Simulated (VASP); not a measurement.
**Run report: CeO2, core levels calculation (part 1 of 2)**

CeO2 (3 atoms in the cell), computed with Kohn-Sham DFT of a periodic cell, PBEsol with rVV10, VASP PAW PBE potentials, gw, spin-polarised (VASP 6.6.1).

The structure derives from an entry of the Crystallography Open Database.

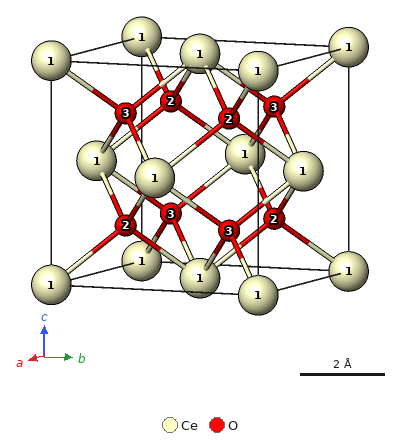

*The structure as given in the input (ball-and-stick view of the cell 4 times as large as that of the calculation, set on its symmetry axes, seen slightly off an axis; atoms are numbered from 1 in the order of the input).*

Near neighbours in the crystal (not all of them lie inside the picture): Ce has 8 O at 2.34 Å; O has 4 Ce at 2.34 Å.

INCAR:
```
  PREC = Accurate
  ENCUT = 600
  EDIFF = 0.001
  ISMEAR = -1
  SIGMA = 0.02
  LREAL = False
  LASPH = True
  NELM = 150
  ALGO = Normal
  ISIF = 2
  LWAVE = False
  LCHARG = False
  ISPIN = 2
  MAGMOM = -1.03 0 0
  LORBIT = 11
  LMAXMIX = 6
  GGA = PS
  LUSE_VDW = True
  IVDW_NL = 2
  BPARAM = 20.0
  CPARAM = 0.0093
  ICORELEVEL = 1
  ISYM = 1
```

KPOINTS:
```
Automatic mesh
0
Gamma
  9 9 9
```

POSCAR:
```
CeO2
1.0
    0.0000000000      2.7036500000      2.7036500000
    2.7036500000      0.0000000000      2.7036500000
    2.7036500000      2.7036500000      0.0000000000
Ce O
1 2
Direct
    0.0000000000      0.0000000000      0.0000000000
    0.7500000000      0.7500000000      0.7500000000
    0.2500000000      0.2500000000      0.2500000000
```

Launch command:
```bash
cat potpaw_PBE.64/Ce_GW/POTCAR potpaw_PBE.64/O_GW/POTCAR > POTCAR
mpirun -np 1 vasp_std > vasp.out
```

OSZICAR:
```
N       E                     dE             d eps       ncg     rms          rms(c)
DAV:   1     0.266130250637E+03    0.26613E+03   -0.12351E+04  2380   0.199E+03
DAV:   2     0.319845444094E+02   -0.23415E+03   -0.22133E+03  3369   0.440E+02
DAV:   3    -0.291657906532E+02   -0.61150E+02   -0.56657E+02  3548   0.185E+02
DAV:   4    -0.321542198246E+02   -0.29884E+01   -0.29864E+01  3101   0.549E+01
DAV:   5    -0.322989243437E+02   -0.14470E+00   -0.14468E+00  4096   0.116E+01    0.480E+01
DAV:   6    -0.299675839956E+02    0.23313E+01   -0.71707E+01  4418   0.738E+01    0.464E+01
DAV:   7    -0.285869475793E+02    0.13806E+01   -0.94424E+01  3964   0.109E+02    0.459E+01
DAV:   8    -0.284342346370E+02    0.15271E+00   -0.35217E+00  3193   0.212E+01    0.239E+01
DAV:   9    -0.273913656181E+02    0.10429E+01   -0.35741E+00  3910   0.182E+01    0.168E+01
DAV:  10    -0.273519798486E+02    0.39386E-01   -0.12880E+00  3533   0.110E+01    0.236E+01
DAV:  11    -0.273594756207E+02   -0.74958E-02   -0.45835E-02  3430   0.228E+00    0.211E+01
DAV:  12    -0.273261686045E+02    0.33307E-01   -0.18960E-01  4103   0.426E+00    0.141E+01
DAV:  13    -0.273213473606E+02    0.48212E-02   -0.72512E-02  4280   0.245E+00    0.468E+00
DAV:  14    -0.273193436354E+02    0.20037E-02   -0.98183E-03  3637   0.102E+00    0.199E+00
DAV:  15    -0.273164135392E+02    0.29301E-02   -0.45215E-03  2585   0.750E-01    0.903E-01
DAV:  16    -0.273155657197E+02    0.84782E-03   -0.76578E-04  1462   0.403E-01
   1 F= -.27315566E+02 E0= -.27315566E+02  d E =-.204842E-10  mag=     0.0004
```

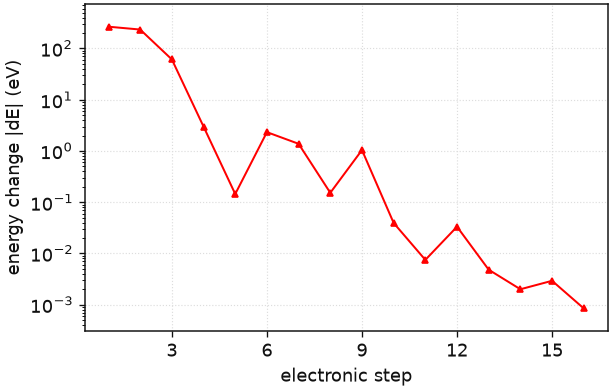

*Convergence of the self-consistent field: energy change |dE| against the electronic step.*

It takes 16 electronic steps. The density is held fixed in the first few steps, and dE rises again when its update begins.

Parts of OUTCAR:
```
PREC = Accurate
   ENCUT = 600
   EDIFF = 0.001
   ISMEAR = -1
   LREAL = False
   LASPH = True
   NELM = 150
   ISIF = 2
   ISPIN = 2
   LORBIT = 11
   GGA = PS
   IVDW_NL = 2
   BPARAM = 20.0
   ISYM = 1

 ion  position               nearest neighbor table
   1  0.000  0.000  0.000-   2 2.34   2 2.34   2 2.34   2 2.34   3 2.34   3 2.34   3 2.34   3 2.34

   2  0.750  0.750  0.750-   1 2.34   1 2.34   1 2.34   1 2.34
   3  0.250  0.250  0.250-   1 2.34   1 2.34   1 2.34   1 2.34

  LATTYP: Found a face centered cubic cell.
 ALAT       =     5.4073000000

  Lattice vectors:

 A1 = (   0.0000000000,   2.7036500000,   2.7036500000)
 A2 = (   2.7036500000,   0.0000000000,   2.7036500000)
 A3 = (   2.7036500000,   2.7036500000,   0.0000000000)

Analysis of symmetry for initial positions (statically):
=====================================================================
 Subroutine PRICEL returns:
 Original cell was already a primitive cell.

 Routine SETGRP: Setting up the symmetry group for a
 face centered cubic supercell.

 Subroutine GETGRP returns: Found 48 space group operations
 (whereof 48 operations were pure point group operations)
 out of a pool of 48 trial point group operations.

The static configuration has the point symmetry O_h .

Analysis of symmetry for dynamics (positions and initial velocities):
=====================================================================
 Subroutine PRICEL returns:
 Original cell was already a primitive cell.

 Routine SETGRP: Setting up the symmetry group for a
 face centered cubic supercell.

 Subroutine GETGRP returns: Found 48 space group operations
 (whereof 48 operations were pure point group operations)
 out of a pool of 48 trial point group operations.

The dynamic configuration has the point symmetry O_h .

Analysis of structural, dynamic, and magnetic symmetry:
=====================================================================
 Subroutine PRICEL returns:
 Original cell was already a primitive cell.

 Routine SETGRP: Setting up the symmetry group for a
 face centered cubic supercell.

 Subroutine GETGRP returns: Found 48 space group operations
 (whereof 48 operations were pure point group operations)
 out of a pool of 48 trial point group operations.

The overall configuration has the point symmetry O_h .

 Subroutine INISYM returns: Found 48 space group operations
 (whereof 48 operations are pure point group operations),
 and found     1 'primitive' translations

----------------------------------------------------------------------------------------

                                     Primitive cell

  volume of cell :      39.5259

  direct lattice vectors                    reciprocal lattice vectors
     0.000000000  2.703650000  2.703650000    -0.184935180  0.184935180  0.184935180
     2.703650000  0.000000000  2.703650000     0.184935180 -0.184935180  0.184935180
     2.703650000  2.703650000  0.000000000     0.184935180  0.184935180 -0.184935180

  length of vectors
     3.823538498  3.823538498  3.823538498     0.320317128  0.320317128  0.320317128

  position of ions in fractional coordinates (direct lattice)
     0.000000000  0.000000000  0.000000000
     0.750000000  0.750000000  0.750000000
     0.250000000  0.250000000  0.250000000

  ion indices of the primitive-cell ions
   primitive index   ion index
                 1           1
                 2           2
                 3           3

----------------------------------------------------------------------------------------

 KPOINTS: Automatic mesh

Automatic generation of k-mesh.
 Grid dimensions read from file:
 generate k-points for:    9    9    9

 Generating k-lattice:

  Cartesian coordinates                     Fractional coordinates (reciprocal lattice)
    -0.020548353  0.020548353  0.020548353     0.111111111  0.000000000  0.000000000
     0.020548353 -0.020548353  0.020548353     0.000000000  0.111111111  0.000000000
     0.020548353  0.020548353 -0.020548353     0.000000000  0.000000000  0.111111111

  Length of vectors
     0.035590792  0.035590792  0.035590792

  Shift w.r.t. Gamma in fractional coordinates (k-lattice)
     0.000000000  0.000000000  0.000000000

 Subroutine IBZKPT returns following result:
 ===========================================

 Found     35 irreducible k-points:

 Following reciprocal coordinates:
            Coordinates               Weight
  0.000000  0.000000  0.000000      1.000000
  0.111111  0.000000  0.000000      8.000000
  0.222222  0.000000  0.000000      8.000000
  0.333333  0.000000  0.000000      8.000000
  0.444444  0.000000  0.000000      8.000000
  0.111111  0.111111  0.000000      6.000000
  0.222222  0.111111  0.000000     24.000000
  0.333333  0.111111  0.000000     24.000000
  0.444444  0.111111  0.000000     24.000000
 -0.444444  0.111111  0.000000     24.000000
 -0.333333  0.111111  0.000000     24.000000
 -0.222222  0.111111  0.000000     24.000000
 -0.111111  0.111111  0.000000     12.000000
  0.222222  0.222222  0.000000      6.000000
  0.333333  0.222222  0.000000     24.000000
  0.444444  0.222222  0.000000     24.000000
 -0.444444  0.222222  0.000000     24.000000
 -0.333333  0.222222  0.000000     24.000000
 -0.222222  0.222222  0.000000     12.000000
  0.333333  0.333333  0.000000      6.000000
  0.444444  0.333333  0.000000     24.000000
 -0.444444  0.333333  0.000000     24.000000
 -0.333333  0.333333  0.000000     12.000000
  0.444444  0.444444  0.000000      6.000000
 [... further k-points ...]
   k-points           NKPTS =     35   k-points in BZ     NKDIM =     35   number of bands    NBANDS=     17
   number of dos      NEDOS =    301   number of ions     NIONS =      3
   total plane-waves  NPLWV =  32768
   dimension x,y,z NGX =    32 NGY =   32 NGZ =   32
   dimension x,y,z NGXF=    64 NGYF=   64 NGZF=   64
   ions per type =               1   2
   NGX,Y,Z   is equivalent  to a cutoff of  13.91, 13.91, 13.91 a.u.
   NGXF,Y,Z  is equivalent  to a cutoff of  27.83, 27.83, 27.83 a.u.
 SYSTEM =  unknown system
   PREC   = accura    normal or accurate (medium, high low for compatibility)
   ISTART =      0    job   : 0-new  1-cont  2-samecut
   ICHARG =      2    charge: 1-file 2-atom 10-const
   ISPIN  =      2    spin polarized calculation?
   LNONCOLLINEAR =      F non collinear calculations
   LSORBIT =      F    spin-orbit coupling
   LASPH  =      T    aspherical Exc in radial PAW
   ENCUT  =  600.0 eV  44.10 Ry    6.64 a.u.   7.64  7.64  7.64*2*pi/ulx,y,z
   NELM   =    150;   NELMIN=  2; NELMDL= -5     # of ELM steps
   EDIFF  = 0.1E-02   stopping-criterion for ELM
   LREAL  =      F    real-space projection
   EDIFFG = 0.1E-01   stopping-criterion for IOM
   NSW    =      0    number of steps for IOM
   IBRION =     -1    ionic relax: 0-MD 1-quasi-New 2-CG
   NFREE  =      0    steps in history (QN), initial steepest desc. (CG)
   ISIF   =      2    stress and relaxation
   ISYM   =      1    0-nonsym 1-usesym 2-fastsym
   POTIM  = 0.5000    time-step for ionic-motion
   TEBEG  =    0.0;   TEEND  =   0.0 temperature during run
   PSTRESS=    0.0 pullay stress
   NELECT =      24.0000    total number of electrons
   NUPDOWN=      -1.0000    fix difference up-down
   EMIN   =  10.00;   EMAX   =-10.00  energy-range for DOS
   EFERMI =   0.00;   METHOD = LEGACY
   ISMEAR =    -1;   SIGMA  =   0.02  broadening in eV -4-tet -1-fermi 0-gaus
   EFERMI_NEDOS =   21; number of points for ismear=-14 and -15
   IALGO  =     38    algorithm
   IMIX   =      4    mixing-type and parameters
     AMIX     =   0.40;   BMIX     =  1.00
     AMIX_MAG =   1.60;   BMIX_MAG =  1.00
  volume/ion in A,a.u.               =      13.18        88.91
  Fermi-wavevector in a.u.,A,eV,Ry     =   1.386282  2.619692 26.147357  1.921777
  Thomas-Fermi vector in A             =   2.510612
   LORBIT       =     11    0 simple, 1 ext, 2 COOP (PROOUT), +10 PAW based schemes
   GGA     = PS    functional components
   LHFCALC =     F    Hartree Fock is set to
   AEXX    =    0.0000 exact exchange contribution
   IVDW_NL    =     2    kernel type
   BPARAM     =20.0000
   IVDW    =     0    specifies the selected vdW correction
   LEPSILON=     F    determine dielectric tensor
   LRPA    =     F    only Hartree local field effects (RPA)
 spin polarized calculation
  energy-cutoff  :      600.00
  volume of cell :       39.53
 maximum number of plane-waves:      1363
   NGX = 15   NGY = 15   NGZ = 15

 number of electron      23.9999997 magnetization       0.0126396

 number of electron      23.9999997 magnetization      -0.0007691

 Free energy of the ion-electron system (eV)
  ---------------------------------------------------
  ext. energy  EPLUGINS =         0.00000000
  ---------------------------------------------------
  free energy    TOTEN  =       -27.31556572 eV

  energy without entropy =      -27.31556572  energy(sigma->0) =      -27.31556572

 the core state eigenenergies are
   1-  1s -40247.7700  2s  -6434.4328  2p  -5760.6614  3s  -1377.0253  3p  -1162.8613
       3d   -858.9650  4s   -268.9650  4p   -198.9408  4d    -98.1880
   2-  1s   -498.9461
   3-  1s   -498.9461

 E-fermi :   5.6249     XC(G=0): -11.6396     alpha+bet :-16.5069
```
